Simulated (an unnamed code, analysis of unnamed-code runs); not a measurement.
# V_O-V_O (F2 centre) in Al2O3 (R-3c), charge +2

One charge state (+2) of a complex in Al2O3 (R-3c), run in a cell of 80 host atoms with 2 O taken out.

Method: plane-wave PAW DFT, LDA; relaxation and single points of a defect supercell at fixed charge in a uniform background, in the unnamed code.

## Step 1: The starting structure

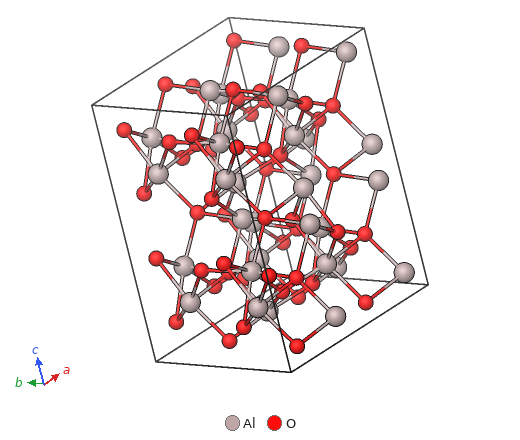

The starting structure, seen slightly off an axis (aluminium light grey, oxygen red). Some periodic images of atoms are drawn too.

The cell holds 78 atoms: 32 Al and 46 O. Its edges and angles: a = 10.183 Å, b = 10.183 Å, c = 10.183 Å, α = 55.3°, β = 55.3°, γ = 55.3°. It derives from Al2O3 (space group R-3c). Nearest the centre at fractional (0.451, 0.299, 0.875): Al12 at 1.50 Å, Al10 at 1.50 Å, O38 at 2.17 Å, Al51 at 2.29 Å, Al43 at 2.29 Å, O56 at 2.34 Å, O17 at 2.34 Å, O58 at 2.56 Å. The cell carries charge +2.

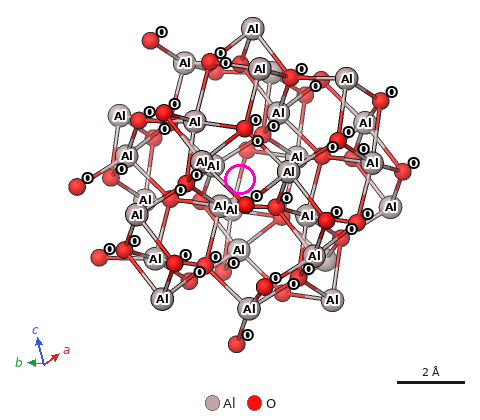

The atoms within 5 Å of the centre. A ring marks the centre wherever it is empty.

As a file:

```xyz
78
Lattice="4.7292 2.7304 8.5944 -4.7292 2.7304 8.5944 0.0000 -5.4609 8.5944" Properties=species:S:1:pos:R:3 pbc="T T T"
Al    0.0000    0.0000   10.9839
Al    0.0000    0.0000    4.5382
Al    0.0000    0.0000    8.3534
Al    0.0000    0.0000    1.9076
O    -0.9181    1.3652    7.5201
O    -0.7232   -1.4777    7.5201
O     1.6414    0.1125    7.5201
O     0.9181   -1.3652    5.3715
O    -1.6414   -0.1125    5.3715
Al    0.0000   -2.7304   15.2811
Al    0.0000   -2.7304    8.8354
Al    0.0000   -2.7304   12.6506
Al    0.0000   -2.7304    6.2048
O    -0.9181   -1.3652   11.8173
O     0.7232   -1.2527    9.6687
O    -0.7232   -4.2082   11.8173
O     1.6414   -2.6179   11.8173
O     0.9181   -4.0956    9.6687
O    -1.6414   -2.8430    9.6687
Al   -2.3646    1.3652   15.2811
Al   -2.3646    1.3652    8.8354
Al   -2.3646    1.3652   12.6506
Al   -2.3646    1.3652    6.2048
O    -3.2828    2.7304   11.8173
O    -1.6414    2.8430    9.6687
O    -3.0879   -0.1125   11.8173
O    -0.7232    1.4777   11.8173
O    -1.4465    0.0000    9.6687
O    -4.0060    1.2527    9.6687
Al   -2.3646   -1.3652   19.5783
Al   -2.3646   -1.3652   13.1325
Al   -2.3646   -1.3652   16.9478
Al   -2.3646   -1.3652   10.5020
O    -3.2828    0.0000   16.1145
O    -1.6414    0.1125   13.9659
O    -3.0879   -2.8430   16.1145
O    -0.7232   -1.2527   16.1145
O    -1.4465   -2.7304   13.9659
O    -4.0060   -1.4777   13.9659
Al    2.3646    1.3652   15.2811
Al    2.3646    1.3652    8.8354
Al    2.3646    1.3652   12.6506
Al    2.3646    1.3652    6.2048
O     1.4465    2.7304   11.8173
O     3.0879    2.8430    9.6687
O     1.6414   -0.1125   11.8173
O     4.0060    1.4777   11.8173
O     3.2828    0.0000    9.6687
O     0.7232    1.2527    9.6687
Al    2.3646   -1.3652   19.5783
Al    2.3646   -1.3652   13.1325
Al    2.3646   -1.3652   16.9478
Al    2.3646   -1.3652   10.5020
O     1.4465    0.0000   16.1145
O     3.0879    0.1125   13.9659
O     1.6414   -2.8430   16.1145
O     4.0060   -1.2527   16.1145
O     3.2828   -2.7304   13.9659
Al    0.0000    2.7304   19.5783
Al    0.0000    2.7304   13.1325
Al    0.0000    2.7304   16.9478
Al    0.0000    2.7304   10.5020
O    -0.9181    4.0956   16.1145
O     0.7232    4.2082   13.9659
O    -0.7232    1.2527   16.1145
O     1.6414    2.8430   16.1145
O     0.9181    1.3652   13.9659
O    -1.6414    2.6179   13.9659
Al    0.0000    0.0000   23.8755
Al    0.0000    0.0000   17.4297
Al    0.0000    0.0000   21.2450
Al    0.0000    0.0000   14.7992
O    -0.9181    1.3652   20.4117
O     0.7232    1.4777   18.2631
O    -0.7232   -1.4777   20.4117
O     1.6414    0.1125   20.4117
O     0.9181   -1.3652   18.2631
O    -1.6414   -0.1125   18.2631
```

The host's dielectric constants go in as inputs: (3.26, 3.26, 3.22) for the electrons alone, (9.13, 9.13, 11.02) with the ions, computed on the host (DFPT, PBEsol, on the LDA cell), and a cell off the functional's own equilibrium shifts the ionic part.

The cell's shortest repeat is 9.5 Å.

## Step 2: Relaxing the atoms, LDA

Each atom starts 0.05 Å or so off its site in a random direction: a symmetric start keeps its symmetry, and would miss off-centre moves and Jahn–Teller distortions. Forces are taken at the zone centre alone. The cell holds 2 electrons fewer than the neutral one, with a uniform background that keeps it neutral on the whole.

Input file qp2.relax_smeared/input.yaml:

```yaml
crystal:
  lattice:
    - [2.3646225, 1.36521545, 4.29719609]
    - [-2.3646225, 1.36521545, 4.29719609]
    - [0.0, -2.73043086, 4.2971961]
  atoms:
    - { symbol: Al, position: [0.85202445, 0.85202445, 0.85202445] }
    - { symbol: Al, position: [0.35202445, 0.35202445, 0.35202445] }
    - { symbol: Al, position: [0.64797555, 0.64797555, 0.64797555] }
    - { symbol: Al, position: [0.14797555, 0.14797555, 0.14797555] }
    - { symbol: O, position: [0.5558589, 0.9441411, 0.25] }
    - { symbol: O, position: [0.75, 0.4441411, 0.0558589] }
    - { symbol: O, position: [0.25, 0.5558589, 0.9441411] }
    - { symbol: O, position: [0.9441411, 0.25, 0.5558589] }
    - { symbol: O, position: [0.4441411, 0.0558589, 0.75] }
    - { symbol: O, position: [0.0558589, 0.75, 0.4441411] }
  supercell: [2, 2, 2]
  defects: [{ vacancy: 59 }, { vacancy: 5 }]
total_charge: 2
basis:
  ecutwfc: 420
  xc_grid: 2
hamiltonian:
  xc: lda
kpoints:
  mp_grid: { grid: [1, 1, 1] }
scf:
  occupations: { method: fermi_dirac, width: 0.01 }
  max_iter: 60
output:
  forces: true
  charged_corrections:
    epsilon: [3.26, 3.26, 3.22]
    static_epsilon: [9.13, 9.13, 11.02]
    defect_position: [0.451464, 0.298536, 0.875]
relax:
  f_tol: 0.01
  max_steps: 80
  random_displacement: { amplitude: 0.05, seed: 6579 }
checkpoint:
  write: "../qp2.relax_smeared.run"
  compress: false
  write_wavefunctions: true
  write_every: 100000
```

On the command line:

```console
> dft run input.yaml --threads 4 --pin off --max-ram 14131MiB --backend cpu --events-out ev --progress --plain --runs-dir out
```

Numbers of over 12 decimals in the logs are rounded to 6 here.

The log of the run:

```text
[... repeated set-up lines and file paths are left out, and long positions are rounded to six places ...]
Engine: dft, aarch64-unknown-linux-gnu
Pseudopotentials: kind: paw
Pseudopotential: Al, paw, valence charge 3, recommended cutoff 420 eV (normal), Al.paw
Pseudopotential: O, paw, valence charge 6, recommended cutoff 420 eV (normal), O.paw
Functional definition: SPW92
  exchange = slater_x
  correlation = pw_c
Crystal: 78 atoms, lattice volume = 665.870 Å³
Basis set: ecut = 420 eV, 12965 PW (Γ), exchange–correlation on 144×144×144 points (8 copies of the dense FFT grid, shifted against one another)
Bands: 263, of which v1, the nominal top of the filled ones, is band 185 counted from 1 (184 counted from 0)
Symmetry: 1 space group operations
k-points: 1
Non-local potential: Al, projectors of the file, l = 0: 2, l = 1: 2, l = 2: 1
Non-local potential: O, projectors of the file, l = 0: 2, l = 1: 2, l = 2: 1
PAW form: soft (Blöchl's): semilocal exchange-correlation on the pseudo side does not see the compensation charge
PAW frozen core: Al, regenerated for the run's functional, and the local potential with it (the file was generated under x = pbe(κ = 0.804, μ = 0.219515), c = pbe(β = 0.066725))
PAW frozen core: O, regenerated for the run's functional, and the local potential with it (the file was generated under x = pbe(κ = 0.804, μ = 0.219515), c = pbe(β = 0.066725))
PAW one-centre angular grid: Al, 110 points (default); XC on 64 Gauss nodes
PAW one-centre angular grid: O, 110 points (default); XC on 64 Gauss nodes
Initial density: superposition of atomic densities (neutral atoms scaled as one to the charged cell's electrons: chi_scale 0, normalization atom), corrected by the library's trained network
Initial wavefunctions: pseudopotential atomic-orbital guess
Functional: x = slater, c = lda
SCF iter   1: F=—  HF=-42098.545810 eV  |F-HF|=—  |Δ(HF+E_count)|=         —  Δρ=1.21e-2  dr2=5.16e0  ethr=1.77e-3  ⟨swp⟩=6.0  Hψ=1160  notcnv=0  defer=66
preconditioner: auto → Resta (q_TF=auto, 2.474 Å⁻¹)  ε∞=3.6  [insulator: Δε(μ)=1.409 eV  Ē_g=17.167 eV  σ=0.010 eV  W_gap=1.00  n_scr=168 (ndim 8)  ℏωp=27.7 eV  f_vac=0.000  D(μ)=0.00/eV (n_scr^D=0)  ε∞_Penn≈3.6]
SCF iter   2: F=—  HF=-42097.206379 eV  |F-HF|=—  |Δ(HF+E_count)|=    1.34e0  Δρ=7.59e-3  dr2=1.59e0  ethr=1.39e-3  ⟨swp⟩=3.0  Hψ=312  notcnv=0  defer=71
SCF iter   3: F=—  HF=-42096.630354 eV  |F-HF|=—  |Δ(HF+E_count)|=   5.76e-1  Δρ=3.19e-3  dr2=5.93e-2  ethr=4.29e-4  ⟨swp⟩=3.0  Hψ=388  notcnv=0  defer=71
SCF iter   4: F=—  HF=-42096.618373 eV  |F-HF|=—  |Δ(HF+E_count)|=   1.20e-2  Δρ=1.75e-3  dr2=1.51e-2  ethr=1.60e-5  ⟨swp⟩=3.0  Hψ=495  notcnv=0  defer=71
SCF iter   5: F=—  HF=-42096.614677 eV  |F-HF|=—  |Δ(HF+E_count)|=   3.70e-3  Δρ=5.72e-4  dr2=1.76e-3  ethr=4.09e-6  ⟨swp⟩=3.0  Hψ=338  notcnv=0  defer=71
SCF iter   6: F=—  HF=-42096.614838 eV  |F-HF|=—  |Δ(HF+E_count)|=   1.61e-4  Δρ=1.69e-4  dr2=1.79e-4  ethr=4.75e-7  ⟨swp⟩=2.0  Hψ=380  notcnv=0  defer=71
SCF iter   7: F=—  HF=-42096.614795 eV  |F-HF|=—  |Δ(HF+E_count)|=   4.37e-5  Δρ=2.69e-5  dr2=4.18e-6  ethr=4.83e-8  ⟨swp⟩=2.0  Hψ=372  notcnv=0  defer=71
SCF iter   8: F=-42096.614794 eV  HF=-42096.614794 eV  |F-HF|=7.15e-7  |Δ(HF+E_count)|=   3.24e-7  Δρ=1.36e-5  dr2=9.28e-7  ethr=6.76e-10  ⟨swp⟩=4.0  Hψ=749  notcnv=0
SCF 1 converged in 8 iterations: F = -42096.614794 eV  dr2 = 9.28e-7
  greatest PAW one-centre occupation: 0.858 electrons in one spin orbital (limit 2), on the O atom at site 37 (counted from 0), in its partial waves of l = 0
relax step   1: F+E_penalty+E_count = -42096.61479362 eV  Δ(F+E_penalty+E_count) = +0.000e0 eV  max|allowed force component| = 3.491e0 eV/Å  Δτ_max = 0.0000 Å  (8 SCF iters, dr2 threshold 2.50e-6 eV, accepted)
[... the SCF cycles and remarks between the steps are left out from here to the last step ...]
relax step   2: F+E_penalty+E_count = -42099.46279468 eV  Δ(F+E_penalty+E_count) = -2.848e0 eV  max|allowed force component| = 1.309e0 eV/Å  Δτ_max = 0.1317 Å  (6 SCF iters, dr2 threshold 1.00e-4 eV, accepted)
relax step   3: F+E_penalty+E_count = -42100.55104135 eV  Δ(F+E_penalty+E_count) = -1.088e0 eV  max|allowed force component| = 2.309e-1 eV/Å  Δτ_max = 0.1007 Å  (6 SCF iters, dr2 threshold 1.00e-4 eV, accepted)
relax step   4: F+E_penalty+E_count = -42100.56744079 eV  Δ(F+E_penalty+E_count) = -1.640e-2 eV  max|allowed force component| = 5.168e-2 eV/Å  Δτ_max = 0.0213 Å  (5 SCF iters, dr2 threshold 3.33e-6 eV, accepted)
relax step   5: F+E_penalty+E_count = -42100.56920572 eV  Δ(F+E_penalty+E_count) = -1.765e-3 eV  max|allowed force component| = 1.253e-2 eV/Å  Δτ_max = 0.0078 Å  (6 SCF iters, dr2 threshold 1.67e-7 eV, accepted)
SCF iter   1: F=—  HF=-42100.568661 eV  |F-HF|=—  |Δ(HF+E_count)|=         —  Δρ=7.03e-5  dr2=2.94e-5  ethr=9.15e-8  ⟨swp⟩=4.0  Hψ=618  notcnv=0  defer=73
SCF iter   2: F=—  HF=-42100.569268 eV  |F-HF|=—  |Δ(HF+E_count)|=   6.07e-4  Δρ=3.50e-5  dr2=7.38e-6  ethr=7.94e-9  ⟨swp⟩=1.0  Hψ=303  notcnv=0  defer=73
SCF iter   3: F=—  HF=-42100.569266 eV  |F-HF|=—  |Δ(HF+E_count)|=   2.56e-6  Δρ=1.34e-5  dr2=9.01e-7  ethr=1.99e-9  ⟨swp⟩=2.0  Hψ=329  notcnv=0  defer=73
SCF iter   4: F=-42100.569265 eV  HF=-42100.569265 eV  |F-HF|=2.52e-8  |Δ(HF+E_count)|=   2.38e-7  Δρ=3.00e-6  dr2=4.99e-8  ethr=2.70e-11  ⟨swp⟩=3.0  Hψ=840  notcnv=0
SCF 6 converged in 4 iterations: F = -42100.569265 eV  dr2 = 4.99e-8
relax step   6: F+E_penalty+E_count = -42100.56926538 eV  Δ(F+E_penalty+E_count) = -5.966e-5 eV  max|allowed force component| = 3.413e-3 eV/Å  Δτ_max = 0.0014 Å  (4 SCF iters, accepted)
NSCF: frozen V_eff on 1 k-points
the band table was solved once a step of the walk had ended and its energy, with any forces and stress, was formed, with the checks that follow a solve (1289 applications of the Hamiltonian). They found nothing against the state; [...]
SCF converged after 4 iterations
Free energy (F): -42100.569265 eV
Harris-Foulkes:  -42100.569265 eV  (|F-HF|=2.52e-8)
Internal energy: -42100.569265 eV  (E = F + TS)
E sigma→0 (E₀):  -42100.569265 eV
Fermi energy:    10.273250 eV
--- Per-component energies (eV) ---
  E_band       = 401.985655
  E_kinetic    = 9052.491131
  E_local      = -16017.517248  (includes V_loc(G=0)·N_el)
  E_nonlocal   = 2610.946847
  E_hartree    = 5973.203401
  E_xc         = -4671.824552
  E_vxc        = -5328.716108  (∫ρ·V_xc dr)
  E_paw        = -20989.921998  (= ΣΔE_a)
  E_vpaw       = -1861.743314  (= ΣTr[D̂ρ^β])
  E_aug_tail   = 0.118793  (compensation charges beyond the density's cutoff)
  E_ewald      = -18064.306956
  E_core_change = 6.241317  (= ΣΔE_core)
  E_smearing   = -0.000000  (= −TS)
  E_closure    = 0.000000  (closes the sum)
  E_deformation_potential = 37.633080  (in the stress; not in F)
  Σ components = -42100.569265   (vs F -42100.569265, Δ=0.00e0)
--- Forces (eV/Å), atoms counted from 1 ---
  atom   1  Al    -0.00039230    -0.00041165    -0.00010092
  atom   2  Al    -0.00139169    -0.00092003    -0.00029263
  [... 7 atoms left out ...]
  atom  10  Al    -0.00074969    -0.00341291     0.00032945
  [... 1 atom left out ...]
  atom  12  Al    -0.00175173    -0.00006904    -0.00058992
  [... 4 atoms left out ...]
  atom  17  O     -0.00017904    -0.00010467     0.00117166
  [... 20 atoms left out ...]
  atom  38  O      0.00149727     0.00100333    -0.00054846
  [... 4 atoms left out ...]
  atom  43  Al    -0.00028724    -0.00100247     0.00096499
  [... 7 atoms left out ...]
  atom  51  Al     0.00250361     0.00074253    -0.00160050
  [... 4 atoms left out ...]
  atom  56  O      0.00040922     0.00111202     0.00003200
  [... 1 atom left out ...]
  atom  58  O     -0.00014442     0.00053596    -0.00005013
  [... 13 atoms left out ...]
  atom  72  Al    -0.00135837     0.00218220     0.00135091
  [... 6 atoms left out ...]
  max |Σ_I F_I| component: 4.52e-5 eV/Å
--- Charged-cell corrections in eV (Makov–Payne, q = +2.000 e, ε = [9.130, 9.130, 11.020]) ---
  F (periodic)     = -42100.569265  (uncorrected; the corrections below are reported, never added to it)
  E_corr1          = +0.979882  (monopole, q²α_M/2ε̄L, of the cell on which ε is isotropic)
  F Makov-Payne    = -42099.589383  (F + E_corr1; no measured alignment; for a localised charge, not one spread in a band: unchecked)
  no potential alignment in this run, which stands beside a crystal: run the host's input off dft write-host-input, and read the two finished runs by dft place-levels (neither reads a slab, a wire or a sheet, whose cell leaves a vacuum)
--- Band table (eV) ---
  k-point 0: bands = ["-11.6704", "-10.7584", "-10.6227", "-10.5810", [... 255 left out ...] "20.3140", "20.3346", "20.3815", "20.4424"]
--- Relaxed structure (6 steps of the walk, 6 accepted, 0 SCFs on fresh bases) ---
  F+E_penalty+E_count = -42100.56926538 eV   max|allowed force component| = 3.413e-3 eV/Å
  atoms:
    - { symbol: Al, position: [0.425790, 0.427076, 0.424403] }
    - { symbol: Al, position: [0.154569, 0.170107, 0.190714] }
    [... 7 atoms left out ...]
    - { symbol: Al, position: [0.426014, 0.434493, 0.926011] }
    [... 1 atom left out ...]
    - { symbol: Al, position: [0.315533, 0.324011, 0.823136] }
    [... 4 atoms left out ...]
    - { symbol: O, position: [0.470932, 0.125628, 0.779983] }
    [... 20 atoms left out ...]
    - { symbol: O, position: [0.227545, 0.522440, 0.874616] }
    [... 4 atoms left out ...]
    - { symbol: Al, position: [0.590017, 0.068402, 0.071653] }
    [... 7 atoms left out ...]
    - { symbol: Al, position: [0.681514, 0.160067, 0.677603] }
    [... 4 atoms left out ...]
    - { symbol: O, position: [0.624356, 0.279037, 0.969244] }
    [... 1 atom left out ...]
    - { symbol: O, position: [0.724087, 0.025896, 0.874620] }
    [... 13 atoms left out ...]
    - { symbol: Al, position: [0.579872, 0.595373, 0.558534] }
    [... 6 atoms left out ...]
```

It took 23 s on 4 threads of Arm Neoverse V1, shared host; peak memory 0.84 GiB.

Relaxation path:

```
step  energy less that of the first step (eV)  largest force component (eV/Å)
   1                                   0.0000                          3.4915
   2                                  -2.8480                          1.3089
   3                                  -3.9362                          0.2309
   4                                  -3.9526                          0.0517
   5                                  -3.9544                          0.0125
   6                                  -3.9545                          0.0034
```

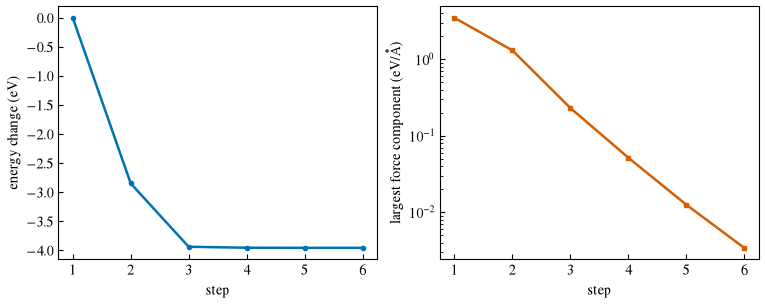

Energy and largest force along the relaxation.

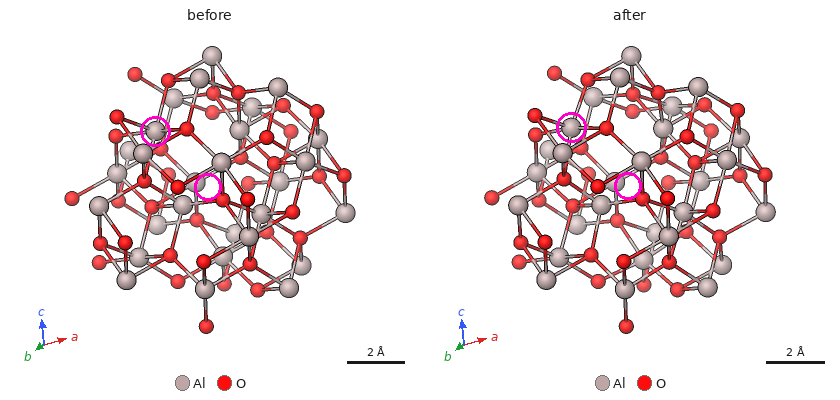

Before and after: the atoms that start within 5 Å of the centre. Al2, which moves most, is ringed if it is among them. A ring with no atom in it marks the empty centre.

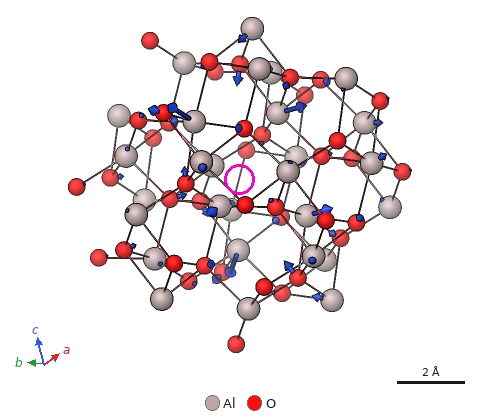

Displacements in the relaxation from the typed sites near the centre, exaggerated, the mean shift taken out; the longest in the cell stands for 0.20 Å. A ring marks the centre wherever it is empty.

The atoms that moved most (Å, from the sites as typed, ahead of the random displacement, the mean shift of all atoms taken out):

```
atom      dx      dy      dz  length
 Al2  -0.073  -0.157  -0.105   0.203
Al72  -0.073   0.157   0.105   0.202
Al43   0.103   0.039   0.073   0.132
Al51   0.102  -0.039  -0.073   0.131
Al10  -0.040   0.021   0.076   0.089
Al12  -0.040  -0.020  -0.076   0.088
 O46  -0.029  -0.053   0.045   0.075
  O7  -0.029   0.053  -0.045   0.075
```

The largest force component ends at 0.0034 eV/Å, within the tolerance of 0.01 eV/Å. The energy fell by 3.95 eV, counted from the randomly displaced start.

The atoms nearest to the centre after the run:

```
atom  distance (Å)
Al10         1.584
Al12         1.590
 O38         2.118
 O56         2.317
 O17         2.323
Al43         2.368
Al51         2.372
 O58         2.579
```

(Part 1 of 2 ends here.)

[Logs are printed without paths, hosts, clocks, repeated set-up lines and the standing remarks that a program may print on its own settings, such as how far it seeks lower states.]

[Hosts, paths, dates, database ids (printed as entryN), source tags and the programs' standing remarks are cut or masked in the printed files.]

[A defect's name tells the site on which it was built; relaxed atoms can leave that site.]

[For some hosts the program warned that the k-mesh of the response run may be too coarse for force constants and the static dielectric constant; such warnings are not shown here.]
